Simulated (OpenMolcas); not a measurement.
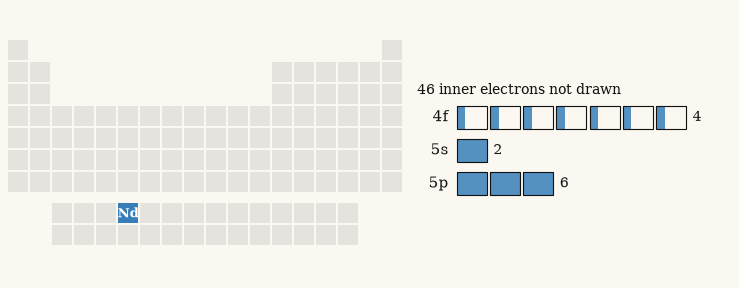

Left, the place of neodymium in the periodic table; right, the outer shells of the leading configuration of the lowest level: a box for each of the 2l + 1 orbitals, shaded by the share of the shell that is filled, with the electron count at the right.

Nd²⁺: multiconfigurational calculation (part 1 of 2)

Nd²⁺, among 12 point charges of −0.5 e at 2.68 Å, cuboctahedron (Oh), whose field is part of the energies. Computed at this level: state-averaged CASSCF, active space 4 electrons in the shell 4f, basis ANO-RCC-VTZP, DKH2 scalar Hamiltonian, spin-orbit coupling by RASSI with atomic mean-field integrals (OpenMolcas).

**Input**
```
&GATEWAY
Coord
1

Nd 0.0 0.0 0.0
Basis=ANO-RCC-VTZP
Group=XYZ
NoMove
AngMom=0.0 0.0 0.0
AMFI
XField
6 Angstrom 0
1.895046 1.895046 0.000000 -0.500000
1.895046 -1.895046 0.000000 -0.500000
0.000000 1.895046 1.895046 -0.500000
0.000000 1.895046 -1.895046 -0.500000
1.895046 0.000000 1.895046 -0.500000
1.895046 0.000000 -1.895046 -0.500000
&SEWARD
&RASSCF
FileOrb=start.orb
Symmetry=1
Spin=5
nActEl=4 0 0
Inactive=15 12
Ras2=0 7
CIRoot=35 35 1
SDav=35
CIMx=300
Iter=120 100
PrWF=0.3
OrbListing=Nothing
MaxOrb=0
>>> COPY $Project.JobIph JOB001
&RASSCF
FileOrb=start.orb
Symmetry=1
Spin=3
nActEl=4 0 0
Inactive=15 12
Ras2=0 7
CIRoot=162 162 1
SDav=210
CIMx=300
Iter=120 100
PrWF=0.3
OrbListing=Nothing
MaxOrb=0
CIOnly
>>> COPY $Project.JobIph JOB002
&RASSCF
FileOrb=start.orb
Symmetry=1
Spin=1
nActEl=4 0 0
Inactive=15 12
Ras2=0 7
CIRoot=162 162 1
SDav=196
CIMx=300
Iter=120 100
PrWF=0.3
OrbListing=Nothing
MaxOrb=0
CIOnly
>>> COPY $Project.JobIph JOB003
&RASSI
NrOfJobIphs=3 33 106 31
1 2 3 4 5 6 7 8 9 10 11 12 13 14 15 16 17 18 19 20 21 22 23 24 25 26 27
28 29 30 31 32 33
1 2 3 4 5 6 7 8 9 10 11 12 13 14 15 16 17 18 19 20 21 22 23 24 25 26 27
28 29 30 31 32 33 34 35 36 37 38 39 40 41 42 43 44 45 46 47 48 49 50 51
52 53 54 55 56 57 58 59 60 61 62 63 64 65 66 67 68 69 70 71 72 73 74 75
76 77 78 79 80 81 82 83 84 85 86 87 88 89 90 91 92 93 94 95 96 97 98 99
100 101 102 103 104 105 106
1 2 3 4 5 6 7 8 9 10 11 12 13 14 15 16 17 18 19 20 21 22 23 24 25 26 27
28 29 30 31
IphNames
JOB001
JOB002
JOB003
EJob
SpinOrbit
DIPRint=1.0
SOCoupling=1000.0
Subsets=2
Property=9
'ANGMOM' 1 'ANGMOM' 2 'ANGMOM' 3 'MLTPL  1' 1 'MLTPL  1' 2 'MLTPL  1' 3
'AMFI' 1 'AMFI' 2 'AMFI' 3
SOProperty=3
'ANGMOM' 1 'ANGMOM' 2 'ANGMOM' 3
```

The file start.orb holds starting orbitals from an earlier step. A driver script formed the levels outside the program, from RASSI's spin-orbit matrix and the active-space energies, averaged over the components of each term or state.

Run as:
```bash
OMP_NUM_THREADS=1 MOLCAS_MEM=2252 MOLCAS_PROJECT=a pymolcas a.inp > a.log  # once for each step of the input, in one work folder
```

**Output (extracts)**
```
--- SEWARD ---
Basis set label: ND.ANO-RCC...8S7P5D3F2G1H.

      Electronic valence basis set:
      ------------------
      Associated Effective Charge  60.000000 au
      Associated Actual Charge     60.000000 au
      Nuclear Model: Point charge

      Shell  nPrim  nBasis  Cartesian Spherical Contaminant
         s      25       8        X
         p      22       7        X
         d      15       5                 X
         f      11       3                 X
         g       4       2                 X
         h       2       1                 X
                  Relativistic Douglas-Kroll-Hess integrals:
                    - DKH order of Hamiltonian: 2
                    - DKH order of Properties : 0
                  Atomic mean-field integrals
--- RASSCF ---
Wave function specifications:
      -----------------------------

      Number of closed shell electrons          54
      Number of electrons in active shells       4
      Max number of holes in RAS1 space          0
      Max nr of electrons in RAS3 space          0
      Number of inactive orbitals               27
      Number of active orbitals                  7
      Number of secondary orbitals              70
      Spin quantum number                      2.0
      State symmetry                             1
Orbital specifications:
      -----------------------

      Symmetry species                           1   2
                                                ag  au
      Frozen orbitals                            0   0
      Inactive orbitals                         15  12
      Active orbitals                            0   7
      RAS1 orbitals                              0   0
      RAS2 orbitals                              0   7
      RAS3 orbitals                              0   0
      Secondary orbitals                        36  34
      Deleted orbitals                           0   0
      Number of basis functions                 51  53
      Number of CSFs                            35
      Number of root(s) required                35
      Iter CI   SX   CI       RASSCF       Energy    max ROT     max BLB   max BLB  Level Ln srch  Step   QN
          iter iter root      energy       change     param      element    value   shift minimum  type update
 Nr of preliminary CI iterations:   1
      Total energies have been shifted. Add                -9000.00 au
        1   1   13    0  -617.76749146    0.00E+00  -3.94E-02   15  18 1 -6.96E-02*  0.75   0.00    SX    NO
        2   1   12    0  -617.77672464   -9.23E-03* -7.49E-03   14  28 1 -3.13E-02*  0.65   0.00    SX    NO
        3   1   12    0  -617.77818386   -1.46E-03* -7.34E-03    9  18 1  1.16E-02*  0.69   0.00    SX    NO
        4   1   11    0  -617.77851362   -3.30E-04* -2.18E-03   14  28 1 -6.55E-03*  0.67   0.00    SX    NO
        5   1   11    0  -617.77858745   -7.38E-05* -1.08E-03   13  27 1  2.83E-03*  0.68   0.70    QN   YES
        6   1    9    0  -617.77860902   -2.16E-05* -2.48E-04   12  22 2  5.95E-04*  0.68   1.08    QN   YES
        7   1    9    0  -617.77860999   -9.70E-07* -1.28E-04   12  22 2  2.80E-04*  0.68   1.52    LS   YES
        8   1    9    0  -617.77861011   -1.27E-07*  3.62E-05    9  18 1 -1.31E-04*  0.68   1.00    QN   YES
        9   1    8    0  -617.77861016   -4.83E-08*  1.12E-05   10  20 2  2.36E-05   0.68   1.16    QN   YES
       10   1    7    0  -617.77861016   -1.62E-09   4.36E-06   15  16 1 -9.49E-06   0.68   1.19    QN   YES
      Convergence after 10 iterations
       11   1    7    0  -617.77861016   -1.73E-10   4.36E-06   12  25 2  3.35E-06   0.68   1.19    QN   YES
      Natural orbitals and occupation numbers for root  1
      sym 2:   0.161792   1.000000   0.838208   0.838208   0.838208   0.161792   0.161792
      Natural orbitals and occupation numbers for root  2
      sym 2:   0.149959   0.467751   0.961034   0.618690   0.543637   0.863435   0.395495
      Natural orbitals and occupation numbers for root  3
      sym 2:   0.334905   0.882887   0.131868   0.958203   0.678552   0.401333   0.612253
::    RASSCF root number  1 Total energy:  -9617.83959763
::    RASSCF root number  2 Total energy:  -9617.83935385
::    RASSCF root number  3 Total energy:  -9617.83935385
::    RASSCF root number  4 Total energy:  -9617.83935385
::    RASSCF root number  5 Total energy:  -9617.83909056
::    RASSCF root number  6 Total energy:  -9617.83909056
::    RASSCF root number  7 Total energy:  -9617.83895987
::    RASSCF root number  8 Total energy:  -9617.83895987
::    RASSCF root number  9 Total energy:  -9617.83895987
::    RASSCF root number 10 Total energy:  -9617.83894289
::    RASSCF root number 11 Total energy:  -9617.83872442
::    RASSCF root number 12 Total energy:  -9617.83872442
::    RASSCF root number 13 Total energy:  -9617.83872442
::    RASSCF root number 14 Total energy:  -9617.77880559
::    RASSCF root number 15 Total energy:  -9617.77880559
::    RASSCF root number 16 Total energy:  -9617.77880559
::    RASSCF root number 17 Total energy:  -9617.77861397
::    RASSCF root number 18 Total energy:  -9617.77846647
::    RASSCF root number 19 Total energy:  -9617.77846647
::    RASSCF root number 20 Total energy:  -9617.77846647
::    RASSCF root number 21 Total energy:  -9617.77845229
::    RASSCF root number 22 Total energy:  -9617.74428593
::    RASSCF root number 23 Total energy:  -9617.74428593
::    RASSCF root number 24 Total energy:  -9617.74428593
::    RASSCF root number 25 Total energy:  -9617.74419787
::    RASSCF root number 26 Total energy:  -9617.74419787
::    RASSCF root number 27 Total energy:  -9617.74392766
::    RASSCF root number 28 Total energy:  -9617.74392766
::    RASSCF root number 29 Total energy:  -9617.74392766
::    RASSCF root number 30 Total energy:  -9617.74354266
--- RASSCF ---
Wave function specifications:
      -----------------------------

      Number of closed shell electrons          54
      Number of electrons in active shells       4
      Max number of holes in RAS1 space          0
      Max nr of electrons in RAS3 space          0
      Number of inactive orbitals               27
      Number of active orbitals                  7
      Number of secondary orbitals              70
      Spin quantum number                      1.0
      State symmetry                             1
Orbital specifications:
      -----------------------

      Symmetry species                           1   2
                                                ag  au
      Frozen orbitals                            0   0
      Inactive orbitals                         15  12
      Active orbitals                            0   7
      RAS1 orbitals                              0   0
      RAS2 orbitals                              0   7
      RAS3 orbitals                              0   0
      Secondary orbitals                        36  34
      Deleted orbitals                           0   0
      Number of basis functions                 51  53
      Number of CSFs                           210
      Number of root(s) required               162
      Iter CI   SX   CI       RASSCF       Energy    max ROT     max BLB   max BLB  Level Ln srch  Step   QN
          iter iter root      energy       change     param      element    value   shift minimum  type update
 Nr of preliminary CI iterations:   1
        1   1    0    0 -9617.69694916    0.00E+00   0.00E+00   16  32 2 -7.87E-03*  0.00   0.00    SX    NO
      Natural orbitals and occupation numbers for root  1
      sym 2:   0.537367   0.551830   0.594405   0.584404   0.586096   0.580691   0.565207
      Natural orbitals and occupation numbers for root  2
      sym 2:   0.551889   0.565160   0.537325   0.584194   0.586344   0.580678   0.594410
      Natural orbitals and occupation numbers for root  3
      sym 2:   0.551310   0.580987   0.584720   0.590908   0.584621   0.556816   0.550639
::    RASSCF root number  1 Total energy:  -9617.76758851
::    RASSCF root number  2 Total energy:  -9617.76758851
::    RASSCF root number  3 Total energy:  -9617.76758851
::    RASSCF root number  4 Total energy:  -9617.76757903
::    RASSCF root number  5 Total energy:  -9617.76756879
::    RASSCF root number  6 Total energy:  -9617.76756879
::    RASSCF root number  7 Total energy:  -9617.76756879
::    RASSCF root number  8 Total energy:  -9617.76755655
::    RASSCF root number  9 Total energy:  -9617.76755655
::    RASSCF root number 10 Total energy:  -9617.76748227
::    RASSCF root number 11 Total energy:  -9617.76748227
::    RASSCF root number 12 Total energy:  -9617.76748227
::    RASSCF root number 13 Total energy:  -9617.76744802
::    RASSCF root number 14 Total energy:  -9617.76744802
::    RASSCF root number 15 Total energy:  -9617.76744802
::    RASSCF root number 16 Total energy:  -9617.74773266
::    RASSCF root number 17 Total energy:  -9617.74773266
::    RASSCF root number 18 Total energy:  -9617.74773266
::    RASSCF root number 19 Total energy:  -9617.74772110
::    RASSCF root number 20 Total energy:  -9617.74772110
::    RASSCF root number 21 Total energy:  -9617.74772110
::    RASSCF root number 22 Total energy:  -9617.74733419
::    RASSCF root number 23 Total energy:  -9617.74733419
::    RASSCF root number 24 Total energy:  -9617.74728908
::    RASSCF root number 25 Total energy:  -9617.74728908
::    RASSCF root number 26 Total energy:  -9617.74728908
::    RASSCF root number 27 Total energy:  -9617.74002966
::    RASSCF root number 28 Total energy:  -9617.74002966
::    RASSCF root number 29 Total energy:  -9617.73993678
::    RASSCF root number 30 Total energy:  -9617.73993678
--- RASSCF ---
Wave function specifications:
      -----------------------------

      Number of closed shell electrons          54
      Number of electrons in active shells       4
      Max number of holes in RAS1 space          0
      Max nr of electrons in RAS3 space          0
      Number of inactive orbitals               27
      Number of active orbitals                  7
      Number of secondary orbitals              70
      Spin quantum number                      0.0
      State symmetry                             1
Orbital specifications:
      -----------------------

      Symmetry species                           1   2
                                                ag  au
      Frozen orbitals                            0   0
      Inactive orbitals                         15  12
      Active orbitals                            0   7
      RAS1 orbitals                              0   0
      RAS2 orbitals                              0   7
      RAS3 orbitals                              0   0
      Secondary orbitals                        36  34
      Deleted orbitals                           0   0
      Number of basis functions                 51  53
      Number of CSFs                           196
      Number of root(s) required               162
      Iter CI   SX   CI       RASSCF       Energy    max ROT     max BLB   max BLB  Level Ln srch  Step   QN
          iter iter root      energy       change     param      element    value   shift minimum  type update
 Nr of preliminary CI iterations:   1
        1   1    0    0 -9617.63626729    0.00E+00   0.00E+00   16  32 2 -1.34E-02*  0.00   0.00    SX    NO
      Natural orbitals and occupation numbers for root  1
      sym 2:   0.211752   0.349591   0.726729   0.714205   0.695681   0.889655   0.412386
      Natural orbitals and occupation numbers for root  2
      sym 2:   0.206315   0.889656   0.726720   0.696356   0.712857   0.407390   0.360705
      Natural orbitals and occupation numbers for root  3
      sym 2:   0.372077   0.889648   0.730507   0.733923   0.682144   0.342832   0.248868
::    RASSCF root number  1 Total energy:  -9617.72408896
::    RASSCF root number  2 Total energy:  -9617.72408896
::    RASSCF root number  3 Total energy:  -9617.72408896
::    RASSCF root number  4 Total energy:  -9617.72391453
::    RASSCF root number  5 Total energy:  -9617.72391453
::    RASSCF root number  6 Total energy:  -9617.72386935
::    RASSCF root number  7 Total energy:  -9617.72386935
::    RASSCF root number  8 Total energy:  -9617.72386935
::    RASSCF root number  9 Total energy:  -9617.72382788
::    RASSCF root number 10 Total energy:  -9617.72363906
::    RASSCF root number 11 Total energy:  -9617.72363906
::    RASSCF root number 12 Total energy:  -9617.72363906
::    RASSCF root number 13 Total energy:  -9617.72343478
::    RASSCF root number 14 Total energy:  -9617.72343478
::    RASSCF root number 15 Total energy:  -9617.72343478
::    RASSCF root number 16 Total energy:  -9617.72343374
::    RASSCF root number 17 Total energy:  -9617.72343374
::    RASSCF root number 18 Total energy:  -9617.71065031
::    RASSCF root number 19 Total energy:  -9617.71065031
::    RASSCF root number 20 Total energy:  -9617.71065031
::    RASSCF root number 21 Total energy:  -9617.71062327
::    RASSCF root number 22 Total energy:  -9617.71062327
::    RASSCF root number 23 Total energy:  -9617.70119727
::    RASSCF root number 24 Total energy:  -9617.70079875
::    RASSCF root number 25 Total energy:  -9617.70079875
::    RASSCF root number 26 Total energy:  -9617.70079875
::    RASSCF root number 27 Total energy:  -9617.70050980
::    RASSCF root number 28 Total energy:  -9617.70050980
::    RASSCF root number 29 Total energy:  -9617.70020319
::    RASSCF root number 30 Total energy:  -9617.70020319
```

(Continued in part 2.) Outcome of the run: converged.

Time and hardware: the OpenMolcas run behind this needed 79 s of wall time on one thread of Arm Neoverse V1. The host was shared, so the time is rough.
